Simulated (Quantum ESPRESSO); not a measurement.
# Magnetic state of BaFeF4 from several starts, part 2 of 2

A self-consistent run ends on one state, which hangs on the start. Several orders of BaFeF4 are started in Quantum ESPRESSO and their energies compared.

Quantum ESPRESSO 7.5; PBEsol with U = 4.5 eV on Fe d (ortho-atomic projectors); plane waves with GBRV 1.5 PBEsol potentials, no spin-orbit coupling.

So far, absolute magnetization (μB): step 2 (run 1, typed as ferro ++) 8.03.

## 3. Run 2 (antiferro +−)

pw.in reads:

```
&CONTROL
  calculation = 'scf'
  prefix = 'pwscf'
  outdir = './tmp'
  pseudo_dir = './pseudo'
  disk_io = 'nowf'
/
&SYSTEM
  ibrav = 0
  nat = 12
  ntyp = 4
  ecutwfc = 40
  ecutrho = 280
  nbnd = 70
  occupations = 'smearing'
  smearing = 'fd'
  degauss = 0.00367493
  nspin = 2
  starting_magnetization(1) = 0
  starting_magnetization(2) = 0.25
  starting_magnetization(3) = -0.25
  starting_magnetization(4) = 0
/
&ELECTRONS
  conv_thr = 2.4d-08
  electron_maxstep = 150
  mixing_beta = 0.3
/
ATOMIC_SPECIES
Ba    137.3270 ba_pbesol_v1.uspp.F.UPF
Fe1    55.8450 fe_pbesol_v1.5.uspp.F.UPF
Fe2    55.8450 fe_pbesol_v1.5.uspp.F.UPF
F      18.9984 f_pbesol_v1.4.uspp.F.UPF
CELL_PARAMETERS angstrom
   2.1200000000   -7.4365000000    0.0000000000
   2.1200000000    7.4365000000    0.0000000000
   0.0000000000    0.0000000000    5.8340000000
ATOMIC_POSITIONS crystal
Ba      0.1507600000    0.8492400000    0.9600000000
Ba      0.8492400000    0.1507600000    0.4600000000
Fe1     0.5864700000    0.4135300000    0.5011600000
Fe2     0.4135300000    0.5864700000    0.0011600000
F       0.0799000000    0.9201000000    0.5074000000
F       0.9201000000    0.0799000000    0.0074000000
F       0.6690000000    0.3310000000    0.2236000000
F       0.3310000000    0.6690000000    0.7236000000
F       0.6989000000    0.3011000000    0.6990000000
F       0.3011000000    0.6989000000    0.1990000000
F       0.4689000000    0.5311000000    0.3355000000
F       0.5311000000    0.4689000000    0.8355000000
K_POINTS automatic
6 6 6 0 0 0
HUBBARD {ortho-atomic}
U Fe1-3d 4.5000
U Fe2-3d 4.5000
```

Command:

```bash
> OMP_NUM_THREADS=1 mpirun -n 4 pw.x -nk 4 -in pw.in > pw.out
```

What it wrote:

```text
[banner, memory and clock lines left out]
Program PWSCF v.7.5 starts

     Message from routine setup:
     using ibrav=0 with symmetry is DISCOURAGED, use correct ibrav instead

     bravais-lattice index     =            0
     lattice parameter (alat)  =      14.6128  a.u.
     unit-cell volume          =    1241.3592 (a.u.)^3
     number of atoms/cell      =           12
     number of atomic types    =            4
     number of electrons       =       108.00
     number of Kohn-Sham states=           70
     kinetic-energy cutoff     =      40.0000  Ry
     charge density cutoff     =     280.0000  Ry
     scf convergence threshold =      2.4E-08
     mixing beta               =       0.3000
     number of iterations used =            8  plain     mixing
     Exchange-correlation= SLA  PW   PSX  PSC
                           (   1   4  10   8   0   0   0)
     Hubbard projectors: ortho-atomic
     Hubbard parameters of DFT+U (Dudarev formulation) in eV:
     U(Fe1-3d) =  4.5000
     U(Fe2-3d) =  4.5000

     Internal variables: lda_plus_u =T, lda_plus_u_kind = 0

     Internal variables: orbital_resolved =F, hub_pot_fix =F, apply_U = F

     celldm(1)=  14.612842  celldm(2)=   0.000000  celldm(3)=   0.000000
     celldm(4)=   0.000000  celldm(5)=   0.000000  celldm(6)=   0.000000

     crystal axes: (cart. coord. in units of alat)
               a(1) = (   0.274157  -0.961685   0.000000 )
               a(2) = (   0.274157   0.961685   0.000000 )
               a(3) = (   0.000000   0.000000   0.754450 )

     reciprocal axes: (cart. coord. in units 2 pi/alat)
               b(1) = (  1.823770 -0.519921  0.000000 )
               b(2) = (  1.823770  0.519921 -0.000000 )
               b(3) = ( -0.000000  0.000000  1.325468 )

     PseudoPot. # 1 for Ba read from file:
     ba_pbesol_v1.uspp.F.UPF
     Pseudo is Ultrasoft + core correction, Zval = 10.0

     PseudoPot. # 2 for Fe read from file:
     fe_pbesol_v1.5.uspp.F.UPF
     Pseudo is Ultrasoft + core correction, Zval = 16.0

     PseudoPot. # 3 for Fe read from file:
     fe_pbesol_v1.5.uspp.F.UPF
     Pseudo is Ultrasoft + core correction, Zval = 16.0

     PseudoPot. # 4 for F  read from file:
     f_pbesol_v1.4.uspp.F.UPF
     Pseudo is Ultrasoft, Zval =  7.0

     atomic species   valence    mass     pseudopotential
     Ba               10.00   137.32700     Ba( 1.00)
     Fe1              16.00    55.84500     Fe( 1.00)
     Fe2              16.00    55.84500     Fe( 1.00)
     F                 7.00    18.99840     F ( 1.00)

     Starting magnetic structure
     atomic species   magnetization
     Ba              0.000
     Fe1             0.250
     Fe2            -0.250
     F               0.000

      2 Sym. Ops. (no inversion) found

   Cartesian axes

     site n.     atom                  positions (alat units)
         1        Ba     tau(   1) = (   0.2741574   0.6717176   0.7242722  )
         2        Ba     tau(   2) = (   0.2741574  -0.6717176   0.3470471  )
         3        Fe1    tau(   3) = (   0.2741574  -0.1663138   0.3781003  )
         4        Fe2    tau(   4) = (   0.2741574   0.1663138   0.0008752  )
         5        F      tau(   5) = (   0.2741574   0.8080076   0.3828081  )
         6        F      tau(   6) = (   0.2741574  -0.8080076   0.0055829  )
         7        F      tau(   7) = (   0.2741574  -0.3250495   0.1686951  )
         8        F      tau(   8) = (   0.2741574   0.3250495   0.5459202  )
         9        F      tau(   9) = (   0.2741574  -0.3825582   0.5273607  )
        10        F      tau(  10) = (   0.2741574   0.3825582   0.1501356  )
        11        F      tau(  11) = (   0.2741574   0.0598168   0.2531181  )
        12        F      tau(  12) = (   0.2741574  -0.0598168   0.6303432  )

     number of k points=    68  Fermi-Dirac smearing, width (Ry)=  0.0037
                       cart. coord. in units 2pi/alat
        k(    1) = (   0.0000000   0.0000000   0.0000000), wk =   0.0046296
        k(    2) = (   0.0000000   0.0000000   0.2209114), wk =   0.0092593
        k(    3) = (   0.0000000   0.0000000   0.4418228), wk =   0.0092593
        k(    4) = (   0.0000000   0.0000000  -0.6627342), wk =   0.0046296
        k(    5) = (   0.3039616   0.0866535   0.0000000), wk =   0.0185185
        [... 63 further k-points ...]

     Dense  grid:    98329 G-vectors     FFT dimensions: (  80,  80,  60)

     Smooth grid:    42401 G-vectors     FFT dimensions: (  60,  60,  45)

     Check: negative core charge=   -0.000017
     Generating pointlists ...
     new r_m :   0.1405 (alat units)  2.0525 (a.u.) for type    1
     new r_m :   0.1066 (alat units)  1.5574 (a.u.) for type    2
     new r_m :   0.1066 (alat units)  1.5574 (a.u.) for type    3
     new r_m :   0.1066 (alat units)  1.5574 (a.u.) for type    4

     Initial potential from superposition of free atoms

     starting charge     105.9724, renormalised to     108.0000

     negative rho (up, down):  9.869E-02 9.869E-02

     STARTING HUBBARD OCCUPATIONS:

     =================== HUBBARD OCCUPATIONS ===================
     ------------------------ ATOM    3 ------------------------
     Tr[ns(  3)] (up, down, total) =   5.00000  0.00000  5.00000
     Atomic magnetic moment for atom   3 =   5.00000
     [... lines left out ...]
     ------------------------ ATOM    4 ------------------------
     Tr[ns(  4)] (up, down, total) =   0.00000  5.00000  5.00000
     Atomic magnetic moment for atom   4 =  -5.00000
     [... lines left out ...]
     Number of occupied Hubbard levels =   10.0000

     Atomic wfc used for Hubbard projectors are orthogonalized

     Starting wfcs are   84 randomized atomic wfcs

     Self-consistent Calculation

     iteration #  1     ecut=    40.00 Ry     beta= 0.30
     Davidson diagonalization with overlap
     ethr =  1.00E-02,  avg # of iterations =  2.0

     =================== HUBBARD OCCUPATIONS ===================
     ------------------------ ATOM    3 ------------------------
     Tr[ns(  3)] (up, down, total) =   4.98154  1.22239  6.20393
     Atomic magnetic moment for atom   3 =   3.75915
     [... lines left out ...]
     ------------------------ ATOM    4 ------------------------
     Tr[ns(  4)] (up, down, total) =   1.22243  4.98153  6.20396
     Atomic magnetic moment for atom   4 =  -3.75911
     [... lines left out ...]
     Number of occupied Hubbard levels =   12.4079

     Threshold (ethr) on eigenvalues was too large:
     Diagonalizing with lowered threshold

     Davidson diagonalization with overlap
     ethr =  4.47E-04,  avg # of iterations =  1.9

     negative rho (up, down):  9.568E-02 9.568E-02

     total energy              =   -1029.77912177 Ry
     estimated scf accuracy    <       0.47814512 Ry

     total magnetization       =    -0.00 Bohr mag/cell
     absolute magnetization    =     7.90 Bohr mag/cell

     iteration #  2     ecut=    40.00 Ry     beta= 0.30
     Davidson diagonalization with overlap
     ethr =  4.43E-04,  avg # of iterations =  2.4

     negative rho (up, down):  9.418E-02 9.418E-02

     total energy              =   -1029.92117357 Ry
     estimated scf accuracy    <       0.27428616 Ry

     total magnetization       =     0.00 Bohr mag/cell
     absolute magnetization    =     7.90 Bohr mag/cell

     [... further iterations left out ...]

     iteration # 28     ecut=    40.00 Ry     beta= 0.30
     Davidson diagonalization with overlap
     ethr =  8.70E-11,  avg # of iterations =  4.4

     negative rho (up, down):  9.033E-02 9.033E-02

     total energy              =   -1029.99761245 Ry
     estimated scf accuracy    <       0.00000042 Ry

     total magnetization       =     0.00 Bohr mag/cell
     absolute magnetization    =     7.94 Bohr mag/cell

     iteration # 29     ecut=    40.00 Ry     beta= 0.30
     Davidson diagonalization with overlap
     ethr =  8.70E-11,  avg # of iterations =  3.9

     negative rho (up, down):  9.033E-02 9.033E-02

     Magnetic moment per site  (integrated on atomic sphere of radius R)
     atom   1 (R=0.140)  charge=  6.2712  magn= -0.0002
     atom   2 (R=0.140)  charge=  6.2712  magn=  0.0002
     atom   3 (R=0.107)  charge= 13.1898  magn=  3.4250
     atom   4 (R=0.107)  charge= 13.1898  magn= -3.4250
     atom   5 (R=0.107)  charge=  6.4817  magn=  0.0435
     atom   6 (R=0.107)  charge=  6.4817  magn= -0.0435
     atom   7 (R=0.107)  charge=  6.4977  magn=  0.0305
     atom   8 (R=0.107)  charge=  6.4977  magn= -0.0305
     atom   9 (R=0.107)  charge=  6.5055  magn=  0.0321
     atom  10 (R=0.107)  charge=  6.5055  magn= -0.0321
     atom  11 (R=0.107)  charge=  6.5076  magn=  0.0145
     atom  12 (R=0.107)  charge=  6.5076  magn= -0.0145

     End of self-consistent calculation

     =================== HUBBARD OCCUPATIONS ===================
     ------------------------ ATOM    3 ------------------------
     Tr[ns(  3)] (up, down, total) =   4.96275  1.16100  6.12374
     Atomic magnetic moment for atom   3 =   3.80175
     [... lines left out ...]
     ------------------------ ATOM    4 ------------------------
     Tr[ns(  4)] (up, down, total) =   1.16100  4.96275  6.12374
     Atomic magnetic moment for atom   4 =  -3.80175
     [... lines left out ...]
     Number of occupied Hubbard levels =   12.2475

     Number of k-points >= 100: set verbosity='high' to print the bands.

     the Fermi energy is     8.3831 ev

!    total energy              =   -1029.99761561 Ry
     estimated scf accuracy    <       0.00000001 Ry
     smearing contrib. (-TS)   =      -0.00000000 Ry
     internal energy E=F+TS    =   -1029.99761561 Ry

     The total energy is F=E-TS. E is the sum of the following terms:
     one-electron contribution =    -648.82990735 Ry
     hartree contribution      =     380.19074457 Ry
     xc contribution           =    -187.36556609 Ry
     ewald contribution        =    -574.07218331 Ry
     Hubbard energy            =       0.07929658 Ry

     total magnetization       =    -0.00 Bohr mag/cell
     absolute magnetization    =     7.94 Bohr mag/cell

     convergence has been achieved in  29 iterations
```

Wall time 16 min (4 MPI ranks of Arm Neoverse V2, shared host); peak memory 2 GiB.

Spin moment in the atom's sphere by atom:

```
atom  spin moment in the atom's sphere (μB)
 Ba1                                   0.00
 Ba2                                   0.00
 Fe3                                   3.42
 Fe4                                  -3.42
  F5                                   0.04
  F6                                  -0.04
  F7                                   0.03
  F8                                  -0.03
  F9                                   0.03
 F10                                  -0.03
 F11                                   0.01
 F12                                  -0.01
```

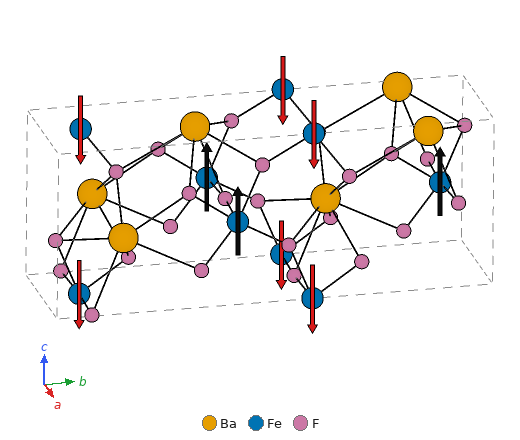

Spin moment in the atom's sphere as arrows, the longest 3.42 μB. Up and down stand for the sign. Arrows give size and sign along the axis of quantisation, drawn up and down the page. The two directions have two colours. Some periodic images of atoms are drawn too.

This step gave:

| Item | Value |
| --- | --- |
| smearing term TS | 4.43e-13 eV |
| magnetization | 0 μB |
| absolute magnetization | 7.944 μB |
| final state | antiferromagnetic |

## 4. The states side by side

An order is kept where moments of 0.15 μB or more survive with the typed signs; meshes match where a doubled cell samples the same k points as the first cell.

Orders:

```
       start        final state  typed order kept  energy over the lowest (meV a seeded atom)  largest site moment (μB)  net moment (μB a cell of the first run)  mesh matched  CPU time (s)
    ferro ++      ferromagnetic               yes                                       8.534                      3.43                                        8           yes          2393
antiferro +-  antiferromagnetic               yes                                           0                     3.425                                        0           yes          3785
```

## 5. Occupations of the corrected shells in the lowest state

Occupations of the Hubbard shells:

```
block  type  shell  spin  electrons             occupation numbers
    3   Fe1     3d    up      4.963  0.988 0.993 0.994 0.994 0.994
    3   Fe1     3d  down      1.161  0.022 0.024 0.059 0.082 0.973
    4   Fe2     3d    up      1.161  0.022 0.024 0.059 0.082 0.973
    4   Fe2     3d  down      4.963  0.988 0.993 0.994 0.994 0.994
```

## 6. Outcome

| Property | Result |
| --- | --- |
| lowest state found | antiferromagnetic (from antiferro +-) |
| largest site moment | 3.42 μB |
| next state with moments | ferromagnetic, 8.53 meV a seeded atom higher |

This is the lowest of 2 collinear or spinless starts, no proof of the ground state.

[Logs and program files are shortened in this print: banners, set-up blocks, solver, clock and traceback lines can be left out without a mark of their own.]

[Logs are printed without paths, hosts, clocks, repeated set-up lines and the standing remarks that a program may print on its own settings, such as how far it seeks lower states.]

[Hosts, paths, dates, database ids (printed as entryN), source tags and the programs' standing remarks are cut or masked in the printed files.]

[Where a cell is said to come from a database of computed structures, the database is the Materials Project.]
